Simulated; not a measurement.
# Charge state 0 of V_Al in SrAl2S4 (Cccm), part 2 of 2

Aim: the structure, spin and electronic states of V_Al in SrAl2S4 (Cccm) with charge 0. The model is a cell of 56 host atoms with 1 Al taken out.

Plane-wave PAW DFT, PBEsol; relaxation and single points of a defect supercell.

So far: Starting point; Relaxation, PBEsol.

### Step 2. Relaxation, PBEsol (continued)

Level of this step: plane-wave PAW DFT, PBEsol; relaxation of all atoms of a defect supercell.

Relaxation path:

```csv
step,energy less that of the first step (eV),largest force component (eV/Å)
1,0.0000,1.1712
2,-0.4140,0.5953
3,-0.5656,0.1643
4,-0.5769,0.1110
5,-0.5848,0.0231
6,-0.5846,0.0312
7,-0.5858,0.0129
```

Relaxation step 6 was tried and not accepted.

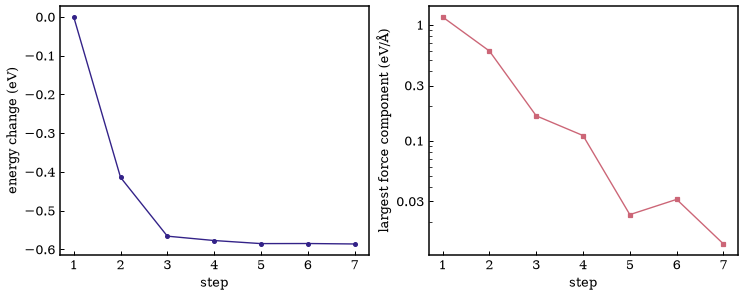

Energy and largest force along the relaxation.

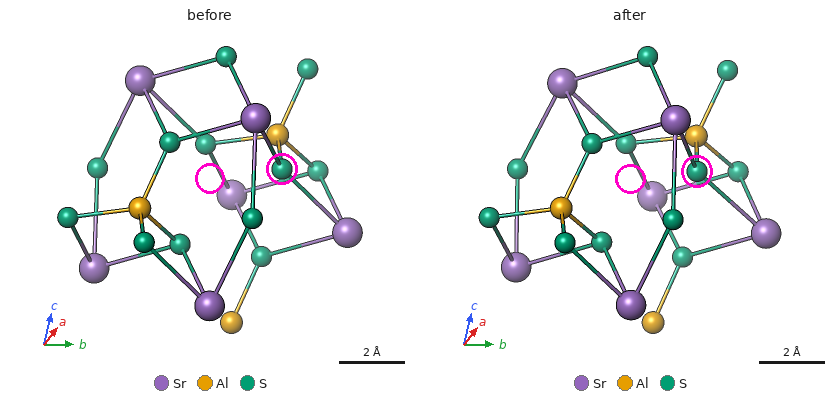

Before and after: the atoms that start within 5 Å of the centre. S47, which moves most, is ringed if it is among them. A ring with no atom in it marks the empty centre.

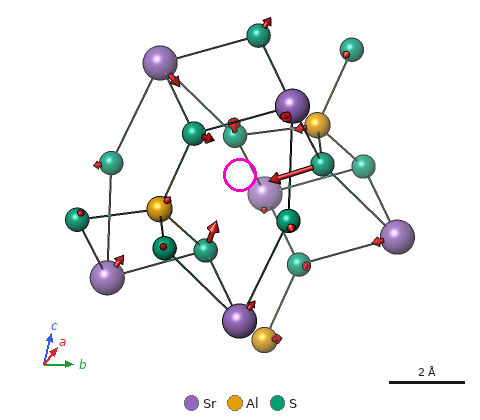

Displacements in the relaxation from the typed sites near the centre, exaggerated, the mean shift taken out; the longest in the cell stands for 0.17 Å. A ring marks the centre wherever it is empty.

The atoms that moved most (Å, from the sites as typed, ahead of the random displacement, the mean shift of all atoms taken out):

```csv
atom,dx,dy,dz,length
S47,-0.116,-0.039,-0.124,0.174
S53,0.065,0.006,-0.073,0.098
S30,0.028,0.083,0.029,0.092
S48,-0.067,0.014,0.035,0.077
S26,0.068,0.032,0.002,0.076
S41,-0.058,0.005,-0.024,0.063
Sr8,0.008,-0.047,0.040,0.062
Sr4,0.002,-0.042,-0.036,0.056
```

The largest force component ends at 0.0129 eV/Å, within the tolerance of 0.02 eV/Å. The energy fell by 0.59 eV, counted from the randomly displaced start.

Neighbours of the ideal centre at the end:

```csv
atom,distance (Å)
S47,2.101
S30,2.169
S27,2.247
S53,2.359
Al13,2.913
Al14,2.974
Sr8,3.693
Sr4,3.710
S25,3.737
```

### Step 3. Single point on the relaxed structure

The relaxed structure is kept and the sampling changed to a 2×2×2 shifted mesh. This run also reports how far each state near the gap is spread, and the spin density at the nuclei.

The sampling is now a 2×2×2 shifted mesh.

The input, q0_M3.point/input.yaml:

```yaml
crystal:
  checkpoint: "../q0_M3.relax.run"
  host: checkpoint
basis:
  ecutwfc: 420
  xc_grid: 2
hamiltonian:
  xc: pbesol
kpoints:
  mp_grid: { grid: [2, 2, 2], shift: [0.5, 0.5, 0.5] }
magnetization:
  spin_polarized: true
  initial_magnetization: 3
  spin_locking: { lock_magnetization: hard }
scf:
  occupations: { method: fermi_dirac, width: 0.01 }
  max_iter: 100
output:
  forces: true
  eigenvalues: true
  charged_corrections:
    epsilon: [5.15, 4.65, 4.64]
    static_epsilon: [9.32, 8.46, 7.92]
    defect_position: [0.619155, 0.380845, 0.62021]
  eigenstates: { localisation: true }
  populations: true
  efg: {}
checkpoint:
  read: "../q0_M3.relax.run"
  write: "../q0_M3.point.run"
  compress: false
  write_wavefunctions: false
  write_every: 100000
```

Run with:

```console
$ dft run input.yaml --threads 8 --pin off --max-ram 22609MiB --backend cpu --events-out ev --progress --plain --runs-dir out
```

Numbers of over 12 decimals in the logs are rounded to 6 here.

Log:

```text
[...]
crystal.checkpoint: the structure is that of <dir>, a `relax` run, at its step 7: its result, under pbesol at a charge of 0 e; 55 atoms read, 0 with a starting moment; crystal.structure_sha256 for this input is
Sr: output.efg is read without spin–orbit coupling, which moves field gradients at and beside such atoms by some per cent and up to a factor of two; PAW files take it under magnetization.noncollinear and magnetization.spin_orbit
[...]
Crystal: 55 atoms, lattice volume = 1277.713 Å³
Basis set: ecut = 420 eV, 24919 PW (Γ), exchange–correlation on 200×162×160 points (8 copies of the dense FFT grid, shifted against one another)
Bands: 215, of which v1, the nominal top of the filled ones, is band 159 counted from 1 (158 counted from 0)
Symmetry: 1 space group operations
[...]
k-points: 4 of 8 (time reversal used)
[...]
Stability of the state it starts from, as read at its close in the collinear treatment: not read negative (Ritz values of 1 − χ₀K, real part plus size of imaginary part, from 0.91 to 1.0, by its mixing steps under no symmetry); [...]
Starting moments: Σ|m| = 3 μB on 55 of 55 sites; this step starts from the density that it was given
[...]
iter 1 solved again at ethr=1.89e-6 eV; its pass at ethr=3.10e-3 eV (dr2=6.00e-3 eV) is discarded
[...]
SCF iter   8: F=-64198.499314 eV  HF=-64198.499314 eV  |F-HF|=8.03e-9  |Δ(HF+E_count)|=   5.20e-8  Δρ=3.36e-7 (↑2.36e-7 ↓3.36e-7)  dr2=8.80e-9  dr2_m=2.50e-10  M=3.000 μB ∫|m|=3.121 μB  ethr=1.23e-11  ⟨swp⟩=3.0  Hψ=3886  notcnv=0
SCF 1 converged in 8 iterations: F = -64198.499314 eV  dr2 = 8.80e-9
[...]
SCF converged after 8 iterations
[...]
Magnetization: 3.0000 μB (160.0000 up, 157.0000 down)
Absolute magnetization: 3.1170 μB (∫|ρ↑−ρ↓|, with the PAW one-centre terms)
[...]
Per-site moments (μB) at R_I (Å): [(0.000502025, 1.266299), (0.00216383, 1.252773), (0.00234264, 1.263539), [... 52 left out ...]
Free energy (F): -64198.499314 eV
[...]
Internal energy: -64198.499314 eV  (E = F + TS)
E sigma→0 (E₀):  -64198.499314 eV
Fermi energy:    4.467388 (↑ 6.294634, ↓ 4.421289) eV
[...]
--- Forces (eV/Å), atoms counted from 1 ---
  atom   1  Sr    -0.00015013    -0.00476273    -0.00285487
  atom   2  Sr    -0.00542845     0.00848551     0.00401830
  [... 1 atom left out ...]
  atom   4  Sr     0.00697673    -0.01323525    -0.01119587
  [... 3 atoms left out ...]
  atom   8  Sr     0.00018699     0.00807782     0.01054041
  [... 4 atoms left out ...]
  atom  13  Al    -0.00941319    -0.03274908     0.06886103
  atom  14  Al     0.02231503    -0.02541531     0.02240956
  [... 10 atoms left out ...]
  atom  25  S      0.03476557     0.00921881     0.00238758
  [... 1 atom left out ...]
  atom  27  S     -0.02424884    -0.01657116    -0.01590607
  [... 2 atoms left out ...]
  atom  30  S     -0.05329718     0.00669443    -0.00903626
  [... 16 atoms left out ...]
  atom  47  S      0.07228688     0.01938081     0.00399374
  [... 3 atoms left out ...]
  atom  51  S      0.02428705    -0.01204065    -0.00099701
  [... 1 atom left out ...]
  atom  53  S     -0.01715804     0.00745325    -0.03128224
  [... 2 atoms left out ...]
  max |Σ_I F_I| component: 2.00e-5 eV/Å
--- PAW observables at the nuclei: V_zz in 10²¹ V/m², potentials from the cell's mean, atoms counted from 1 ---
  [... 6 lines on atoms farther from the defect left out ...]
  atom   4  Sr V_zz =    +3.794311   η = 0.5452   by run symmetry: allowed
            electrostatic potential = -5506.108822 V   contact ρ = 400380.508976 e/Å³   contact ρ_s (e/Å³): all electrons -0.077370, valence -0.076925
  [... 6 lines on atoms farther from the defect left out ...]
  atom   8  Sr V_zz =    +3.590618   η = 0.4136   by run symmetry: allowed
[...]
atom  13  Al V_zz =    +1.449760   η = 0.9336   by run symmetry: allowed
[...]
atom  14  Al V_zz =    -1.407489   η = 0.4848   by run symmetry: allowed
[...]
atom  25  S  V_zz =    -4.802047   η = 0.6868   by run symmetry: allowed
[...]
atom  27  S  V_zz =   +14.070893   η = 0.7197   by run symmetry: allowed
[...]
atom  30  S  V_zz =   +14.795957   η = 0.6470   by run symmetry: allowed
[...]
atom  47  S  V_zz =   +14.038286   η = 0.7111   by run symmetry: allowed
[...]
atom  51  S  V_zz =    -5.137749   η = 0.5846   by run symmetry: allowed
[...]
atom  53  S  V_zz =   +15.771833   η = 0.5768   by run symmetry: allowed
[...]
--- Band table (eV; the first three rows and the last of 8) ---
[...]
[... further k-points left out ...]
--- Löwdin populations: 55 sites ---
  site symbol       q [e]    m [muB]
     0     Sr      8.3240    -0.0000
     1     Sr      8.3269     0.0002
  [... 1 atom left out ...]
     3     Sr      8.3347    -0.0008
  [... 3 atoms left out ...]
     7     Sr      8.3361    -0.0017
  [... 4 atoms left out ...]
    12     Al      2.4929    -0.0257
    13     Al      2.4913    -0.0263
  [... 10 atoms left out ...]
    24      S      6.5646     0.0080
  [... 1 atom left out ...]
    26      S      6.4819     0.6309
  [... 2 atoms left out ...]
    29      S      6.4579     0.6509
  [... 16 atoms left out ...]
    46      S      6.4568     0.6570
  [... 3 atoms left out ...]
    50      S      6.5598     0.0082
  [... 1 atom left out ...]
    52      S      6.4533     0.6629
  [... 2 atoms left out ...]
  spilling = 0.012217 (of n_electrons = 317.000000)
```

It took 1.9 min on 8 threads of Arm Neoverse V2, shared host; peak memory 8.8 GiB.

Under PBEsol at a 2×2×2 shifted mesh the largest force component on this structure is 0.07 eV/Å.

States next to the filling edge at the first k-point, on the run's own zero (eigenstates.tsv). The participation number counts the atoms that a state is spread over, of 55; bands count from 0.

```csv
spin,band,energy (eV),occupation,participation,largest share on,share
down,151,3.960,1.00,21.9,S47,0.10
down,152,4.028,1.00,19.8,S30,0.13
down,153,4.095,1.00,32.3,S53,0.06
down,154,4.115,1.00,30.7,S47,0.07
down,155,4.140,1.00,30.9,S39,0.06
down,156,4.164,1.00,27.0,S30,0.08
down,157,4.646,0.00,7.6,S47,0.19
down,158,4.948,0.00,3.7,S53,0.36
down,159,5.003,0.00,3.7,S30,0.38
down,160,8.305,0.00,41.0,Sr5,0.06
down,161,8.384,0.00,45.1,Sr1,0.04
up,154,3.987,1.00,9.7,S30,0.26
up,155,4.051,1.00,34.7,S47,0.05
up,156,4.119,1.00,27.5,S43,0.07
up,157,4.135,1.00,21.8,S33,0.07
up,158,4.226,1.00,12.0,S53,0.20
up,159,4.276,1.00,9.9,S27,0.22
up,160,8.296,0.00,41.2,Sr5,0.06
up,161,8.374,0.00,45.3,Sr1,0.05
up,162,8.384,0.00,42.7,Al17,0.04
up,163,8.488,0.00,44.9,Al19,0.04
up,164,8.518,0.00,50.0,Sr7,0.03
```

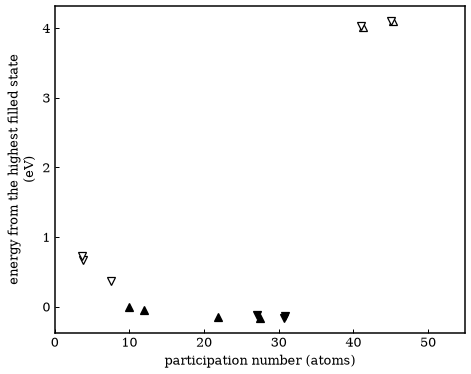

States next to the filling edge at the first k-point: energy against spread. Filled marks are occupied, open marks empty; triangles up and down are the spins.

Under PBEsol at the first k-point of a 2×2×2 shifted mesh, the highest filled state is spin up, spread over 10 of 55 atoms, and the lowest empty one, 0.37 eV above it, is spin down, spread over 8 of 55 atoms.

Löwdin populations of the atoms near the centre, and their excess over far atoms of the same element, which can also hold differences between inequivalent host sites (the log counts sites from 0):

```csv
atom,distance from the centre (Å),electrons,excess
S47,2.10,6.457,-0.108
S30,2.17,6.458,-0.106
S27,2.25,6.482,-0.082
S53,2.36,6.453,-0.111
Al13,2.91,2.493,0.039
Al14,2.97,2.491,0.037
Sr8,3.69,8.336,0.012
Sr4,3.71,8.335,0.011
```

The largest moments in the atoms' spheres: S47 0.37, S30 0.37, S53 0.37, S27 0.35, S48 0.04, S26 0.04 μB.

Contact couplings A = (2/3) μ0 ge μB gN μN ρs / (2S h), for each element's most abundant magnetic isotope:

```csv
atom,isotope,distance from the centre (Å),contact spin density (e/Å³),A (MHz)
Al13,27Al,2.91,-0.192,-11.1
Al14,27Al,2.97,-0.182,-10.5
S26,33S,5.41,0.485,8.2
S47,33S,2.10,0.450,7.6
Al15,27Al,5.44,0.130,7.5
S48,33S,5.56,0.438,7.4
S30,33S,2.17,0.397,6.7
S27,33S,2.25,0.351,5.9
Al18,27Al,5.24,0.101,5.8
S53,33S,2.36,0.278,4.7
```

From the caveats of place-levels on the PBEsol run of this state at a 2×2×2 shifted mesh, each cut to its opening words:

- charge 0 (3 μB): its displacements don't fall off away from the defect: farther atoms stand 0.014 Å off the host's places

### Step 4. Outcome

| Item | Value |
| --- | --- |
| charge | 0 |
| total moment | 3.00 μB, locked in the input |
| energy over the lowest state of this charge, uncorrected | 0.98 eV |
| energy gained in the first finished relaxation of this state as set up | 0.59 eV, from the randomly displaced start |
| largest displacement from the ideal sites | 0.17 Å |
| atoms nearest to the centre | S 2.10, S 2.17, S 2.25, S 2.36, Al 2.91, Al 2.97 Å |
| highest filled state at the first k-point | spin up, spread over 10 of 55 atoms |
| lowest empty state at the first k-point | 0.37 eV above it, spin down, spread over 8 of 55 atoms |
| largest contact hyperfine coupling | -11.1 MHz (27Al, Al13) |

In words: At charge 0 the cell relaxes by 0.59 eV from its start (a figure that depends in part on that start) in its first finished relaxation; after the last one (PBEsol) atoms stand up to 0.17 Å from the ideal sites; at the first k-point the highest filled state is spread over 10 of 55 atoms and the lowest empty one lies 0.37 eV above it. place-levels (PBEsol) holds charge 0 at 1 μB (lowest) and 3 μB (0.98 eV over the lowest), and puts (+1/0) at 0.77 eV and (0/−1) at 1.59 eV (no change of the lowest state) above the valence top, with a gap of 3.80 eV. Another run of this charge, with another spin or start, lies 0.98 eV lower under PBEsol at a 2×2×2 shifted mesh, so this is not the ground state. The energy fell by 0.586 eV from the randomly displaced start; against the sites as typed, S47 ends farthest off, by 0.17 Å, once the mean shift is taken out. What this leaves open: PBEsol makes the gap too small and tends to spread out bound carriers.

[Logs are printed without paths, hosts, clocks, repeated set-up lines and the standing remarks that a program may print on its own settings, such as how far it seeks lower states.]

[Hosts, paths, dates, database ids (printed as entryN), source tags and the programs' standing remarks are cut or masked in the printed files.]

[A defect's name tells the site on which it was built; relaxed atoms can leave that site.]

[For some hosts the program warned that the k-mesh of the response run may be too coarse for force constants and the static dielectric constant; such warnings are not shown here.]
